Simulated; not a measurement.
# Atoms in Ca₃GeO

Ca₃GeO, tetragonal, space group I4/mcm (No. 140); a = 6.598 Å and c = 9.368 Å. Cell and atoms were relaxed with PBEsol.

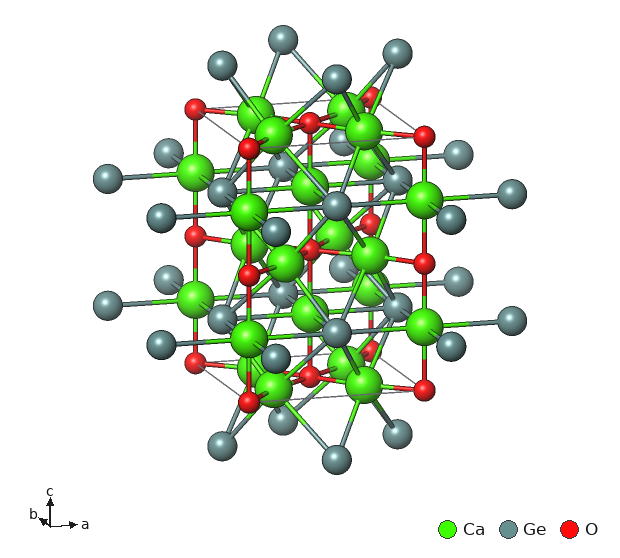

Atoms beyond the cell are drawn where they complete the neighbours of those inside.

## Questions

1. How many Ge or O atoms surround each Ca, and how are they arranged?
2. And seen from O: to which atoms is it bound?

## Answers

1. Four Ge and two O, at the corners of a distorted octahedron, 2.34–3.48 Å away.
2. To six Ca.

Cost of the run (cell relaxation, PBEsol, Ca3GeO, 10 atoms, k-mesh 8×8×8, cutoff 420 eV): 18 s of wall time on 4 threads of Intel Xeon Platinum 8488C (Sapphire Rapids), shared host.
